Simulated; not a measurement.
# Relaxation around Al on the Mg site in MgAl₂C₂

Al on the Mg site in MgAl₂C₂, a crystal with space group P3̄m1: neutral, in a supercell of 90 atoms whose total spin moment was set to 1 μB. The atoms were relaxed with PBEsol.

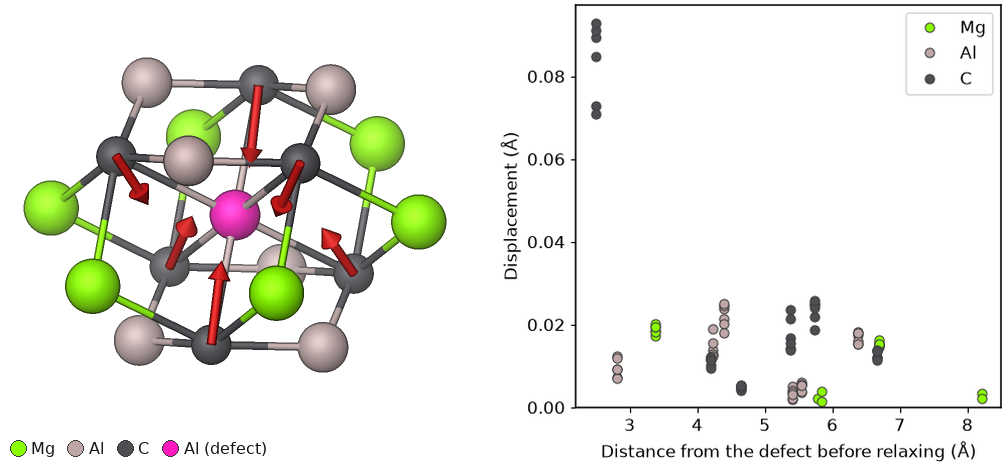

Left: the surroundings of the defect before relaxing, with arrows 16 times as long as the displacements. Right: how far each other atom moves.

The nearest neighbours of the Al atom are six C. Their distance from it shrinks from 2.49 to 2.42 Å on average. The largest displacement of another atom is 0.09 Å; beyond 5.1 Å, half the shortest distance between a defect and its periodic image, no atom moves by more than 0.03 Å.

Run time: 3.6 min on 4 threads of Arm Neoverse V1, shared host (relaxation of atoms, PBEsol, spin-polarised, Mg17Al37C36, 90 atoms, k-mesh 1×1×1, cutoff 420 eV).
